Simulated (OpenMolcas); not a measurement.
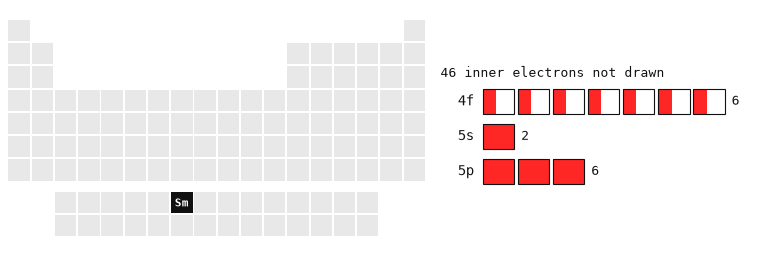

**Figure 1.** Left, the place of samarium in the periodic table; right, the outer shells of the leading configuration of the lowest level: a box for each of the 2l + 1 orbitals, shaded by the share of the shell that is filled, with the electron count at the right.

Sm²⁺: multiconfigurational calculation (part 1 of 2)

System: Sm²⁺, among 12 point charges of −0.5 e at 2.23 Å, cuboctahedron (Oh), whose field is part of the energies.
Method: state-averaged CASSCF, active space 6 electrons in the shell 4f, basis ANO-RCC-VDZP, DKH2 scalar Hamiltonian, spin-orbit coupling by RASSI with atomic mean-field integrals (OpenMolcas).

## Input
```
&GATEWAY
Coord
1

Sm 0.0 0.0 0.0
Basis=ANO-RCC-VDZP
Group=XYZ
NoMove
AngMom=0.0 0.0 0.0
AMFI
XField
6 Angstrom 0
1.576848 1.576848 0.000000 -0.500000
1.576848 -1.576848 0.000000 -0.500000
0.000000 1.576848 1.576848 -0.500000
0.000000 1.576848 -1.576848 -0.500000
1.576848 0.000000 1.576848 -0.500000
1.576848 0.000000 -1.576848 -0.500000
&SEWARD
&RASSCF
FileOrb=start.orb
Symmetry=1
Spin=7
nActEl=6 0 0
Inactive=15 12
Ras2=0 7
CIRoot=7 7 1
SDav=7
CIMx=300
Iter=120 100
PrWF=0.3
OrbListing=Nothing
MaxOrb=0
>>> COPY $Project.JobIph JOB001
&RASSCF
FileOrb=start.orb
Symmetry=1
Spin=5
nActEl=6 0 0
Inactive=15 12
Ras2=0 7
CIRoot=140 140 1
SDav=140
CIMx=300
Iter=120 100
PrWF=0.3
OrbListing=Nothing
MaxOrb=0
CIOnly
>>> COPY $Project.JobIph JOB002
&RASSCF
FileOrb=start.orb
Symmetry=1
Spin=3
nActEl=6 0 0
Inactive=15 12
Ras2=0 7
CIRoot=162 162 1
SDav=588
CIMx=300
Iter=120 100
PrWF=0.3
OrbListing=Nothing
MaxOrb=0
CIOnly
>>> COPY $Project.JobIph JOB003
&RASSCF
FileOrb=start.orb
Symmetry=1
Spin=1
nActEl=6 0 0
Inactive=15 12
Ras2=0 7
CIRoot=162 162 1
SDav=490
CIMx=300
Iter=120 100
PrWF=0.3
OrbListing=Nothing
MaxOrb=0
CIOnly
>>> COPY $Project.JobIph JOB004
&RASSI
NrOfJobIphs=3 7 86 77
1 2 3 4 5 6 7
1 2 3 4 5 6 7 8 9 10 11 12 13 14 15 16 17 18 19 20 21 22 23 24 25 26 27
28 29 30 31 32 33 34 35 36 37 38 39 40 41 42 43 44 45 46 47 48 49 50 51
52 53 54 55 56 57 58 59 60 61 62 63 64 65 66 67 68 69 70 71 72 73 74 75
76 77 78 79 80 81 82 83 84 85 86
1 2 3 4 5 6 7 8 9 10 11 12 13 14 15 16 17 18 19 20 21 22 23 24 25 26 27
28 29 30 31 32 33 34 35 36 37 38 39 40 41 42 43 44 45 46 47 48 49 50 51
52 53 54 55 56 57 58 59 60 61 62 63 64 65 66 67 68 69 70 71 72 73 74 75
76 77
IphNames
JOB001
JOB002
JOB003
EJob
SpinOrbit
DIPRint=1.0
SOCoupling=1000.0
Subsets=2
Property=9
'ANGMOM' 1 'ANGMOM' 2 'ANGMOM' 3 'MLTPL  1' 1 'MLTPL  1' 2 'MLTPL  1' 3
'AMFI' 1 'AMFI' 2 'AMFI' 3
SOProperty=3
'ANGMOM' 1 'ANGMOM' 2 'ANGMOM' 3
```

The file start.orb holds starting orbitals from an earlier step. A driver script formed the levels outside the program, from RASSI's spin-orbit matrix and the active-space energies, averaged over the components of each term or state.

Hardware: 1 thread of Arm Neoverse V1, 24 GiB of memory available, shared host.

Launched with:
```bash
OMP_NUM_THREADS=1 MOLCAS_MEM=2252 MOLCAS_PROJECT=a pymolcas a.inp > a.log  # once for each step of the input, in one work folder
```

## Output (extracts)
```
--- SEWARD ---
Basis set label: SM.ANO-RCC...7S6P4D2F1G.

      Electronic valence basis set:
      ------------------
      Associated Effective Charge  62.000000 au
      Associated Actual Charge     62.000000 au
      Nuclear Model: Point charge

      Shell  nPrim  nBasis  Cartesian Spherical Contaminant
         s      25       7        X
         p      22       6        X
         d      15       4                 X
         f      11       2                 X
         g       4       1                 X
                  Relativistic Douglas-Kroll-Hess integrals:
                    - DKH order of Hamiltonian: 2
                    - DKH order of Properties : 0
                  Atomic mean-field integrals
--- RASSCF ---
Wave function specifications:
      -----------------------------

      Number of closed shell electrons          54
      Number of electrons in active shells       6
      Max number of holes in RAS1 space          0
      Max nr of electrons in RAS3 space          0
      Number of inactive orbitals               27
      Number of active orbitals                  7
      Number of secondary orbitals              34
      Spin quantum number                      3.0
      State symmetry                             1
Orbital specifications:
      -----------------------

      Symmetry species                           1   2
                                                ag  au
      Frozen orbitals                            0   0
      Inactive orbitals                         15  12
      Active orbitals                            0   7
      RAS1 orbitals                              0   0
      RAS2 orbitals                              0   7
      RAS3 orbitals                              0   0
      Secondary orbitals                        21  13
      Deleted orbitals                           0   0
      Number of basis functions                 36  32
      Number of CSFs                             7
      Number of root(s) required                 7
      Iter CI   SX   CI       RASSCF       Energy    max ROT     max BLB   max BLB  Level Ln srch  Step   QN
          iter iter root      energy       change     param      element    value   shift minimum  type update
 Nr of preliminary CI iterations:   1
      Total energies have been shifted. Add               -10000.00 au
        1   1    8    0  -420.72136517    0.00E+00  -2.49E-02   14  27 1  5.46E-02*  0.61   0.00    SX    NO
        2   1    8    0  -420.72583464   -4.47E-03* -1.43E-02    7  23 2  3.70E-02*  0.51   0.00    SX    NO
        3   1    8    0  -420.72726468   -1.43E-03* -9.71E-03   12  25 1  2.23E-02*  0.58   0.00    SX    NO
        4   1    8    0  -420.72790607   -6.41E-04* -5.98E-03    8  24 2  1.48E-02*  0.54   0.00    SX    NO
        5   1    8    0  -420.72815105   -2.45E-04* -2.38E-03   14  27 1  9.40E-03*  0.56   0.61    QN   YES
        6   1    7    0  -420.72833259   -1.82E-04*  1.12E-04   11  24 2  3.12E-04*  0.55   1.02    QN   YES
        7   1    6    0  -420.72833296   -3.77E-07*  5.12E-05   12  22 2  1.84E-04*  0.55   1.46    LS   YES
        8   1    6    0  -420.72833300   -4.11E-08*  4.26E-05   12  22 2  1.29E-04*  0.55   1.00    QN   YES
        9   1    5    0  -420.72833304   -3.35E-08*  1.20E-05   11  21 2  2.83E-05   0.55   1.27    QN   YES
       10   1    3    0  -420.72833304   -1.60E-09   7.30E-07   15  16 1 -3.53E-06   0.55   1.01    QN   YES
      Convergence after 10 iterations
       11   1    3    0  -420.72833304   -2.55E-11   7.30E-07   15  16 1 -1.14E-06   0.55   1.01    QN   YES
      Natural orbitals and occupation numbers for root  1
      sym 2:   1.000000   1.000000   1.000000   1.000000   1.000000  -0.000000   1.000000
      Natural orbitals and occupation numbers for root  2
      sym 2:   1.000000   1.000000  -0.000000   1.000000   1.000000   1.000000   1.000000
      Natural orbitals and occupation numbers for root  3
      sym 2:   1.000000   0.000000   1.000000   1.000000   1.000000   1.000000   1.000000
::    RASSCF root number  1 Total energy: -10420.72874844
::    RASSCF root number  2 Total energy: -10420.72874844
::    RASSCF root number  3 Total energy: -10420.72874844
::    RASSCF root number  4 Total energy: -10420.72856006
::    RASSCF root number  5 Total energy: -10420.72784196
::    RASSCF root number  6 Total energy: -10420.72784196
::    RASSCF root number  7 Total energy: -10420.72784196
--- RASSCF ---
Wave function specifications:
      -----------------------------

      Number of closed shell electrons          54
      Number of electrons in active shells       6
      Max number of holes in RAS1 space          0
      Max nr of electrons in RAS3 space          0
      Number of inactive orbitals               27
      Number of active orbitals                  7
      Number of secondary orbitals              34
      Spin quantum number                      2.0
      State symmetry                             1
Orbital specifications:
      -----------------------

      Symmetry species                           1   2
                                                ag  au
      Frozen orbitals                            0   0
      Inactive orbitals                         15  12
      Active orbitals                            0   7
      RAS1 orbitals                              0   0
      RAS2 orbitals                              0   7
      RAS3 orbitals                              0   0
      Secondary orbitals                        21  13
      Deleted orbitals                           0   0
      Number of basis functions                 36  32
      Number of CSFs                           140
      Number of root(s) required               140
      Iter CI   SX   CI       RASSCF       Energy    max ROT     max BLB   max BLB  Level Ln srch  Step   QN
          iter iter root      energy       change     param      element    value   shift minimum  type update
 Nr of preliminary CI iterations:   1
        1   1    0    0-10420.52812603    0.00E+00   0.00E+00   16  29 2 -1.79E-02*  0.00   0.00    SX    NO
      Natural orbitals and occupation numbers for root  1
      sym 2:   0.893743   0.850746   0.779951   0.934412   0.933316   0.773955   0.833877
      Natural orbitals and occupation numbers for root  2
      sym 2:   0.948982   0.833877   0.823968   0.946420   0.797632   0.786733   0.862388
      Natural orbitals and occupation numbers for root  3
      sym 2:   0.786128   0.910463   0.883503   0.931861   0.905874   0.768735   0.813436
::    RASSCF root number  1 Total energy: -10420.62979497
::    RASSCF root number  2 Total energy: -10420.62979497
::    RASSCF root number  3 Total energy: -10420.62961895
::    RASSCF root number  4 Total energy: -10420.62961895
::    RASSCF root number  5 Total energy: -10420.62961895
::    RASSCF root number  6 Total energy: -10420.61572920
::    RASSCF root number  7 Total energy: -10420.61564132
::    RASSCF root number  8 Total energy: -10420.61564132
::    RASSCF root number  9 Total energy: -10420.61564132
::    RASSCF root number 10 Total energy: -10420.61557366
::    RASSCF root number 11 Total energy: -10420.61557366
::    RASSCF root number 12 Total energy: -10420.61546278
::    RASSCF root number 13 Total energy: -10420.61546278
::    RASSCF root number 14 Total energy: -10420.61546278
::    RASSCF root number 15 Total energy: -10420.61485479
::    RASSCF root number 16 Total energy: -10420.61485479
::    RASSCF root number 17 Total energy: -10420.61485479
::    RASSCF root number 18 Total energy: -10420.61477774
::    RASSCF root number 19 Total energy: -10420.61477774
::    RASSCF root number 20 Total energy: -10420.61469432
::    RASSCF root number 21 Total energy: -10420.61469432
::    RASSCF root number 22 Total energy: -10420.61469432
::    RASSCF root number 23 Total energy: -10420.61030417
::    RASSCF root number 24 Total energy: -10420.61030417
::    RASSCF root number 25 Total energy: -10420.61030417
::    RASSCF root number 26 Total energy: -10420.61008636
::    RASSCF root number 27 Total energy: -10420.60992617
::    RASSCF root number 28 Total energy: -10420.60992617
::    RASSCF root number 29 Total energy: -10420.60992617
::    RASSCF root number 30 Total energy: -10420.60978673
--- RASSCF ---
Wave function specifications:
      -----------------------------

      Number of closed shell electrons          54
      Number of electrons in active shells       6
      Max number of holes in RAS1 space          0
      Max nr of electrons in RAS3 space          0
      Number of inactive orbitals               27
      Number of active orbitals                  7
      Number of secondary orbitals              34
      Spin quantum number                      1.0
      State symmetry                             1
Orbital specifications:
      -----------------------

      Symmetry species                           1   2
                                                ag  au
      Frozen orbitals                            0   0
      Inactive orbitals                         15  12
      Active orbitals                            0   7
      RAS1 orbitals                              0   0
      RAS2 orbitals                              0   7
      RAS3 orbitals                              0   0
      Secondary orbitals                        21  13
      Deleted orbitals                           0   0
      Number of basis functions                 36  32
      Number of CSFs                           588
      Number of root(s) required               162
      Iter CI   SX   CI       RASSCF       Energy    max ROT     max BLB   max BLB  Level Ln srch  Step   QN
          iter iter root      energy       change     param      element    value   shift minimum  type update
 Nr of preliminary CI iterations:   1
        1   1    0    0-10420.52182844    0.00E+00   0.00E+00   16  29 2 -1.92E-02*  0.00   0.00    SX    NO
      Natural orbitals and occupation numbers for root  1
      sym 2:   0.916266   0.813130   0.805946   0.889623   0.884177   0.799859   0.891000
      Natural orbitals and occupation numbers for root  2
      sym 2:   0.802643   0.916253   0.810623   0.891232   0.890757   0.805567   0.882925
      Natural orbitals and occupation numbers for root  3
      sym 2:   0.916268   0.814002   0.804741   0.884282   0.889410   0.800231   0.891065
::    RASSCF root number  1 Total energy: -10420.54627405
::    RASSCF root number  2 Total energy: -10420.54627405
::    RASSCF root number  3 Total energy: -10420.54627405
::    RASSCF root number  4 Total energy: -10420.54151900
::    RASSCF root number  5 Total energy: -10420.54151900
::    RASSCF root number  6 Total energy: -10420.54151900
::    RASSCF root number  7 Total energy: -10420.54148803
::    RASSCF root number  8 Total energy: -10420.54148803
::    RASSCF root number  9 Total energy: -10420.54148803
::    RASSCF root number 10 Total energy: -10420.54144976
::    RASSCF root number 11 Total energy: -10420.54144976
::    RASSCF root number 12 Total energy: -10420.54108017
::    RASSCF root number 13 Total energy: -10420.54108017
::    RASSCF root number 14 Total energy: -10420.54108017
::    RASSCF root number 15 Total energy: -10420.54085027
::    RASSCF root number 16 Total energy: -10420.54085027
::    RASSCF root number 17 Total energy: -10420.54085027
::    RASSCF root number 18 Total energy: -10420.54071896
::    RASSCF root number 19 Total energy: -10420.54071896
::    RASSCF root number 20 Total energy: -10420.54069809
::    RASSCF root number 21 Total energy: -10420.54069809
::    RASSCF root number 22 Total energy: -10420.54069809
::    RASSCF root number 23 Total energy: -10420.54065556
::    RASSCF root number 24 Total energy: -10420.54065556
::    RASSCF root number 25 Total energy: -10420.54065556
::    RASSCF root number 26 Total energy: -10420.54060784
::    RASSCF root number 27 Total energy: -10420.53762456
::    RASSCF root number 28 Total energy: -10420.53762456
::    RASSCF root number 29 Total energy: -10420.53762456
::    RASSCF root number 30 Total energy: -10420.53761018
--- RASSCF ---
Wave function specifications:
      -----------------------------

      Number of closed shell electrons          54
      Number of electrons in active shells       6
      Max number of holes in RAS1 space          0
      Max nr of electrons in RAS3 space          0
      Number of inactive orbitals               27
      Number of active orbitals                  7
      Number of secondary orbitals              34
      Spin quantum number                      0.0
      State symmetry                             1
Orbital specifications:
      -----------------------

      Symmetry species                           1   2
                                                ag  au
      Frozen orbitals                            0   0
      Inactive orbitals                         15  12
      Active orbitals                            0   7
      RAS1 orbitals                              0   0
      RAS2 orbitals                              0   7
      RAS3 orbitals                              0   0
      Secondary orbitals                        21  13
      Deleted orbitals                           0   0
      Number of basis functions                 36  32
      Number of CSFs                           490
      Number of root(s) required               162
      Iter CI   SX   CI       RASSCF       Energy    max ROT     max BLB   max BLB  Level Ln srch  Step   QN
          iter iter root      energy       change     param      element    value   shift minimum  type update
 Nr of preliminary CI iterations:   1
        1   1    0    0-10420.47467539    0.00E+00   0.00E+00   16  29 2 -2.34E-02*  0.00   0.00    SX    NO
      Natural orbitals and occupation numbers for root  1
      sym 2:   0.916281   0.808042   0.808042   0.886531   0.886531   0.808042   0.886531
      Natural orbitals and occupation numbers for root  2
      sym 2:   1.172643   0.594982   0.542225   1.097755   0.916005   0.529832   1.146558
      Natural orbitals and occupation numbers for root  3
      sym 2:   0.545679   0.938354   0.582407   1.075716   1.178962   0.532325   1.146558
::    RASSCF root number  1 Total energy: -10420.50853703
::    RASSCF root number  2 Total energy: -10420.50495397
::    RASSCF root number  3 Total energy: -10420.50495397
::    RASSCF root number  4 Total energy: -10420.50495198
::    RASSCF root number  5 Total energy: -10420.50495198
::    RASSCF root number  6 Total energy: -10420.50495198
::    RASSCF root number  7 Total energy: -10420.50483670
::    RASSCF root number  8 Total energy: -10420.50483670
::    RASSCF root number  9 Total energy: -10420.50483670
::    RASSCF root number 10 Total energy: -10420.50471075
::    RASSCF root number 11 Total energy: -10420.50471075
::    RASSCF root number 12 Total energy: -10420.50471075
::    RASSCF root number 13 Total energy: -10420.50451439
::    RASSCF root number 14 Total energy: -10420.50411974
::    RASSCF root number 15 Total energy: -10420.50411974
::    RASSCF root number 16 Total energy: -10420.50411974
::    RASSCF root number 17 Total energy: -10420.50410732
::    RASSCF root number 18 Total energy: -10420.50408497
::    RASSCF root number 19 Total energy: -10420.50408497
::    RASSCF root number 20 Total energy: -10420.50408497
::    RASSCF root number 21 Total energy: -10420.50381538
::    RASSCF root number 22 Total energy: -10420.50381538
::    RASSCF root number 23 Total energy: -10420.50380253
::    RASSCF root number 24 Total energy: -10420.50380253
::    RASSCF root number 25 Total energy: -10420.50380253
::    RASSCF root number 26 Total energy: -10420.50378262
::    RASSCF root number 27 Total energy: -10420.49967773
::    RASSCF root number 28 Total energy: -10420.49967773
::    RASSCF root number 29 Total energy: -10420.49962199
::    RASSCF root number 30 Total energy: -10420.49962199
```

(Continued in part 2.) Outcome of the run: converged.

Run time: the OpenMolcas run behind this needed 94 s (wall time) on one thread of Arm Neoverse V1. The machine was shared with other jobs.
